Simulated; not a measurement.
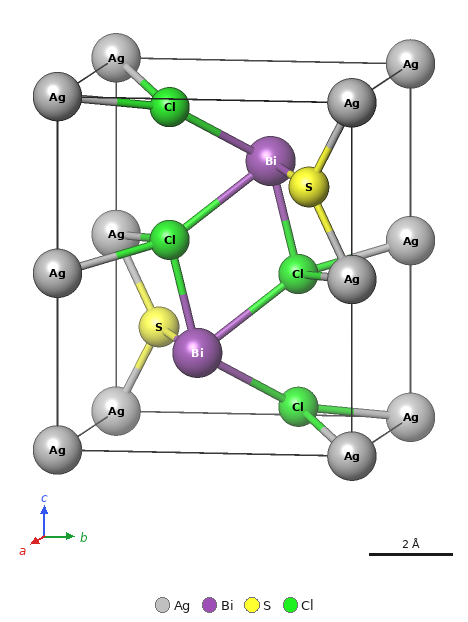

**Figure 1.** The structure as given in the input (ball-and-stick view of the cell of the calculation, seen slightly off an axis). An atom can appear more than once, as a periodic image.

Run report: AgBiSCl₂, single-point calculation

AgBiSCl₂ (Cmcm, 10 atoms in the cell), computed with DFT PBE, scalar-relativistic, plane waves, PAW, no spin polarisation.

The structure derives from an entry of the Crystallography Open Database. Figures and captions count atoms from 1; the log counts them from 0 in places.

## The input
```yaml
crystal:
  lattice:
    - [-3.971, 0.0, 0.0]
    - [1.9855, -6.856, 0.0]
    - [0.0, 0.0, 8.824]
  atoms:
    - { symbol: Ag, position: [0.0, 0.0, 0.5] }
    - { symbol: Ag, position: [0.0, 0.0, 0.0] }
    - { symbol: Bi, position: [0.708485, 0.41697, 0.25] }
    - { symbol: Bi, position: [0.291515, 0.58303, 0.75] }
    - { symbol: S, position: [0.08097, 0.16194, 0.25] }
    - { symbol: S, position: [0.91903, 0.83806, 0.75] }
    - { symbol: Cl, position: [0.65622, 0.31244, 0.56215] }
    - { symbol: Cl, position: [0.34378, 0.68756, 0.06215] }
    - { symbol: Cl, position: [0.34378, 0.68756, 0.43785] }
    - { symbol: Cl, position: [0.65622, 0.31244, 0.93785] }
basis:
  ecutwfc: 420
  fft_grid_basis: typed
kpoints:
  mp_grid: { grid: [8, 8, 4] }
hamiltonian:
  xc: pbe
  pseudopotentials: { kind: paw }
scf:
  occupations: { method: gaussian, width: 0.05 }
  n_extra_bands: 10
output:
  forces: true
  stress: false
  eigenvalues: true
  bader: false
  write_density: false
  volumetric_format: npy
  band_densities:
    - { e_range: [-1.13, -0.52] }
    - { e_range: [0.52, 1.13] }
    - { e_range: [-6.02, -4.18] }
    - { e_range: [-4.18, -2.35] }
    - { e_range: [-6.03, -0.5] }
    - { e_range: [-11.41, -9.88] }
    - { e_range: [-14.21, -12.9] }
  dos:
    e_range: [-30, 8]
    de: 0.02
    method: { smearing: { sigma: 0.03, scheme: gaussian } }
    projected: { site_lists: { Ag: [Ag], Bi: [Bi], Cl: [Cl], S: [S] } }
checkpoint:
  read: start.run
  write: ck
  compress: false
  write_wavefunctions: false
  write_every: 100000
```

Hardware: 2 threads of Arm Neoverse N1, 98 GiB of memory available, shared host.

Run as:
```bash
dft run input.yaml --threads 2 --pin off --max-ram 4096MiB --backend cpu --events-out ev --progress --plain --runs-dir out
```

## What the program printed
```
scf.n_extra_bands = 10 over 54 filled bands (N_el = 108.0): the run solves 64 bands
Engine: dft, aarch64-unknown-linux-gnu
Pseudopotentials: kind: paw
Pseudopotential: Ag, paw, valence charge 19, recommended cutoff 420 eV (normal), Ag.paw
Pseudopotential: Bi, paw, valence charge 15, recommended cutoff 420 eV (normal), Bi.paw
Pseudopotential: S, paw, valence charge 6, recommended cutoff 420 eV (normal), S.paw
Pseudopotential: Cl, paw, valence charge 7, recommended cutoff 420 eV (normal), Cl.paw
Functional definition: PBE
  parameter kappa = 0.804
  parameter beta = 0.06672455060314922
  exchange = pbe_x(kappa = kappa, mu = beta*pi^2/3)
  correlation = pbe_c(beta = beta)
Crystal: 10 atoms, lattice volume = 240.235 Å³
Basis set: ecut = 420 eV, 4665 PW (Γ), exchange–correlation on 54×96×120 points (8 copies of the dense FFT grid, shifted against one another)
Bands: 64, of which v1, the nominal top of the filled ones, is band 54 counted from 1 (53 counted from 0)
Symmetry: 8 space group operations
Space group: Cmcm (ITA 63), of the structure as read, at distance tolerance 6.2e-5 Å
k-points: 63 of 256
Non-local potential: Ag, projectors of the file, l = 0: 3, l = 1: 2, l = 2: 2, l = 3: 1
Non-local potential: Bi, projectors of the file, l = 0: 2, l = 1: 2, l = 2: 2, l = 3: 2
Non-local potential: S, projectors of the file, l = 0: 2, l = 1: 2, l = 2: 2
Non-local potential: Cl, projectors of the file, l = 0: 2, l = 1: 2, l = 2: 2
PAW form: soft (Blöchl's): semilocal exchange-correlation on the pseudo side does not see the compensation charge
PAW one-centre angular grid: Ag, 590 points (default); XC on 64 Gauss nodes
PAW one-centre angular grid: Bi, 590 points (default); XC on 64 Gauss nodes
PAW one-centre angular grid: S, 110 points (default); XC on 64 Gauss nodes
PAW one-centre angular grid: Cl, 110 points (default); XC on 64 Gauss nodes
Initial density: read from a saved state, or passed on in memory by an earlier SCF of this step, an earlier step, the calling program or the single point that the run made first
Stability of the state it starts from, as read at its close in the unpolarized treatment: not read negative (Ritz values of 1 − χ₀K, real part plus size of imaginary part, from 0.99 to 1.2, by its mixing steps under the symmetry group of the SCF that read it)
Initial wavefunctions: pseudopotential atomic-orbital guess
Functional: x = pbe(κ = 0.804, μ = 0.2195149727645171), c = pbe(β = 0.06672455060314922)
iter 1 solved again at ethr=2.37e-7 eV; its pass at ethr=3.10e-3 eV (dr2=2.56e-4 eV) is discarded
SCF iter   1: F=—  HF=-46102.371407 eV  |F-HF|=—  |Δ(HF+E_count)|=         —  Δρ=2.88e-6  dr2=1.89e-8  ethr=2.37e-7  ⟨swp⟩=4.0  Hψ=26315  notcnv=0
eigensolver tolerance schedule: the retry pair's looser diagonalisation over-reported the residual by 13552.43 of it (diagonalisation noise at an unbounded share of the residual, at the tolerance the schedule requests for it); recorded, not acted on — ethr = c·dr2/N_el stays at c = 1.0e-1
preconditioner: auto → Resta (q_TF=auto, 2.388 Å⁻¹)  ε∞=4.2  [insulator: Δε(μ)=1.052 eV  Ē_g=12.885 eV  σ=0.050 eV  W_gap=1.00  n_scr=62 (ndim 8)  ℏωp=23.0 eV  f_vac=0.047  D(μ)=0.00/eV (n_scr^D=0)  ε∞_Penn≈4.2]
SCF iter   2: F=—  HF=-46102.371593 eV  |F-HF|=—  |Δ(HF+E_count)|=   1.86e-4  Δρ=1.57e-6  dr2=7.78e-9  ethr=1.75e-11  ⟨swp⟩=9.4  Hψ=20678  notcnv=0
SCF iter   3: F=-46102.371593 eV  HF=-46102.371593 eV  |F-HF|=4.13e-9  |Δ(HF+E_count)|=   7.12e-9  Δρ=8.85e-7  dr2=2.86e-9  ethr=7.21e-12  ⟨swp⟩=2.0  Hψ=11902  notcnv=0
SCF 1 converged in 3 iterations: F = -46102.371593 eV  dr2 = 2.86e-9
  greatest PAW one-centre occupation: 1.000 electrons in one spin orbital (limit 2), on the Ag atom at site 1 (counted from 0), in its partial waves of l = 0
SCF converged after 3 iterations
Free energy (F): -46102.371593 eV
Harris-Foulkes:  -46102.371593 eV  (|F-HF|=4.13e-9)
Internal energy: -46102.371593 eV  (E = F + TS)
E sigma→0 (E₀):  -46102.371593 eV
Fermi energy:    7.969117 eV
--- Per-component energies (eV) ---
  E_band       = -1046.008345
  E_kinetic    = 2515.068841
  E_local      = -11108.240296  (includes V_loc(G=0)·N_el)
  E_nonlocal   = 1461.795275
  E_hartree    = 4451.693936
  E_xc         = -1293.948645
  E_vxc        = -1419.083383  (∫ρ·V_xc dr)
  E_paw        = -32971.471549  (= ΣΔE_a)
  E_vpaw       = -1398.936293  (= ΣTr[D̂ρ^β])
  E_aug_tail   = 0.000117  (compensation charges beyond the density's cutoff)
  E_ewald      = -9157.269271
  E_smearing   = -0.000000  (= −TS)
  E_closure    = -0.000000  (closes the sum)
  Σ components = -46102.371593   (vs F -46102.371593, Δ=0.00e0)
--- Forces (eV/Å), atoms counted from 1 ---
  atom   1  Ag    -0.00000000     0.00000000     0.00000000
  atom   2  Ag    -0.00000000     0.00000000     0.00000000
  atom   3  Bi     0.00000000    -0.39354551     0.00000000
  atom   4  Bi     0.00000000     0.39354551     0.00000000
  atom   5  S      0.00000000     0.35969813     0.00000000
  atom   6  S      0.00000000    -0.35969813     0.00000000
  atom   7  Cl     0.00000000    -0.02900276     0.00731824
  atom   8  Cl     0.00000000     0.02900276     0.00731824
  atom   9  Cl     0.00000000     0.02900276    -0.00731824
  atom  10  Cl     0.00000000    -0.02900276    -0.00731824
  max |Σ_I F_I| component: 1.11e-16 eV/Å
--- Band table (eV; the first three rows and the last of 63) ---
  k-point 0: bands = ["-82.8299", "-82.8299", "-46.4205", "-46.4201", "-46.3237", "-46.3237", "-46.3009", "-46.3009", "-15.9534", "-15.9525", "-15.9094", "-15.9067", "-15.9060", "-15.9040", "-15.8881", "-15.8878", "-15.8876", "-15.8874", "-8.0846", "-7.5113", "-7.2885", "-7.0426", "-6.1421", "-5.8124", "-2.4156", "-2.1975", "2.2178", "2.7813", "2.7854", "3.0461", "3.3241", "3.5241", "3.9847", "4.1039", "4.1123", "4.1564", "4.1764", "4.4899", "4.6894", "4.7103", "4.7784", "4.8103", "5.0162", "5.0617", "5.0801", "5.1640", "5.2564", "5.3364", "5.5323", "5.7209", "5.7339", "6.0067", "6.4203", "6.7930", "8.6695", "9.5793", "10.2239", "10.2903", "10.5851", "10.9593", "11.1577", "12.3139", "13.1904", "13.3708"]
  k-point 1: bands = ["-82.8299", "-82.8299", "-46.4205", "-46.4202", "-46.3237", "-46.3237", "-46.3009", "-46.3009", "-15.9533", "-15.9526", "-15.9090", "-15.9071", "-15.9057", "-15.9043", "-15.8880", "-15.8877", "-15.8876", "-15.8875", "-8.0217", "-7.6299", "-7.2508", "-7.0813", "-6.0504", "-5.8272", "-2.3978", "-2.2392", "2.3111", "2.4291", "2.9802", "3.0194", "3.3919", "3.5094", "3.7865", "3.8388", "4.2023", "4.2914", "4.3729", "4.4756", "4.6111", "4.7718", "4.8054", "4.8164", "4.9116", "5.0896", "5.1268", "5.1827", "5.2148", "5.3306", "5.7430", "5.8134", "5.9398", "5.9688", "6.4017", "6.6296", "8.9148", "9.5381", "10.0077", "10.2793", "10.3872", "10.8602", "11.1364", "11.8295", "13.4202", "13.5101"]
  k-point 2: bands = ["-82.8299", "-82.8299", "-46.4203", "-46.4203", "-46.3237", "-46.3237", "-46.3009", "-46.3009", "-15.9530", "-15.9530", "-15.9080", "-15.9080", "-15.9050", "-15.9050", "-15.8877", "-15.8877", "-15.8877", "-15.8877", "-7.8493", "-7.8493", "-7.1684", "-7.1684", "-5.9027", "-5.9027", "-2.3308", "-2.3308", "2.3223", "2.3223", "3.1723", "3.1723", "3.3322", "3.3322", "3.5823", "3.5823", "4.2720", "4.2720", "4.4262", "4.4262", "4.7476", "4.7476", "4.9933", "4.9933", "5.0968", "5.0968", "5.1133", "5.1133", "5.2576", "5.2576", "5.8083", "5.8083", "5.9127", "5.9127", "6.5421", "6.5421", "9.3234", "9.3234", "9.8999", "9.8999", "10.6226", "10.6226", "11.2652", "11.2652", "13.5976", "13.5976"]
  k-point 62: bands = ["-82.8299", "-82.8299", "-46.4203", "-46.4203", "-46.3248", "-46.3248", "-46.3008", "-46.3008", "-15.9314", "-15.9314", "-15.9167", "-15.9167", "-15.9166", "-15.9166", "-15.9059", "-15.9059", "-15.8608", "-15.8608", "-7.3812", "-7.3812", "-7.2455", "-7.2455", "-5.0756", "-5.0756", "-3.3617", "-3.3617", "2.2716", "2.2716", "2.5475", "2.5475", "2.8113", "2.8113", "3.2949", "3.2949", "3.9095", "3.9095", "4.0487", "4.0487", "4.3352", "4.3352", "4.5803", "4.5803", "5.0858", "5.0858", "5.2262", "5.2262", "5.3642", "5.3642", "5.4366", "5.4366", "5.9637", "5.9637", "6.8764", "6.8764", "9.5199", "9.5199", "10.2571", "10.2571", "10.7922", "10.7922", "12.0806", "12.0806", "13.1754", "13.1754"]
--- Band densities, each state counted as filled ---
  window                                       electrons  max residual (eV)  cut levels
  e_range: [-1.13, -0.52]                       2.062500             7.1e-7           0
  e_range: [0.52, 1.13]                         0.187500             1.4e-4           0
  e_range: [-6.02, -4.18]                      15.054688             2.4e-6           0
  e_range: [-4.18, -2.35]                      30.609375             7.7e-7           0
  e_range: [-6.03, -0.5]                       56.000000             2.4e-6           0
  e_range: [-11.41, -9.88]                      4.000000             1.1e-6           0
  e_range: [-14.21, -12.9]                      4.000000             6.2e-7           0
```

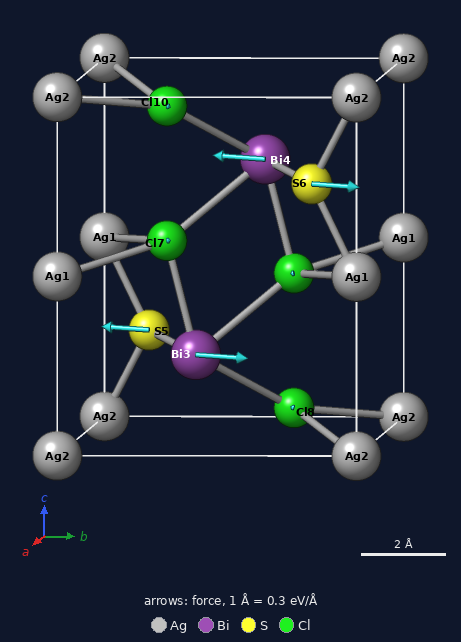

**Figure 2.** Forces on the atoms as teal arrows (ball-and-stick view of the cell of the calculation, seen slightly off an axis; atoms are numbered from 1 in the order of the input). The largest act on Bi3, Bi4 (0.39 eV/Å); S5, S6 (0.36 eV/Å). The geometry is not a stationary point of this energy.

## Key numbers

| quantity | value |
| --- | --- |
| outcome | converged |
| space group (tolerance 0.01 Å) | Cmcm (63) |
| electrons treated | 108 |
| free energy | −46102.3716 eV |
| Fermi energy | 7.969 eV |
| gap on the k-point mesh | 1.05 eV |
| largest force (length of the vector) | 0.394 eV/Å |
| wall time | 61 s (CPU time 2 min) |
| peak memory | 0.95 GiB |

## Remarks

Spin–orbit coupling is left out, which matters for Bi.
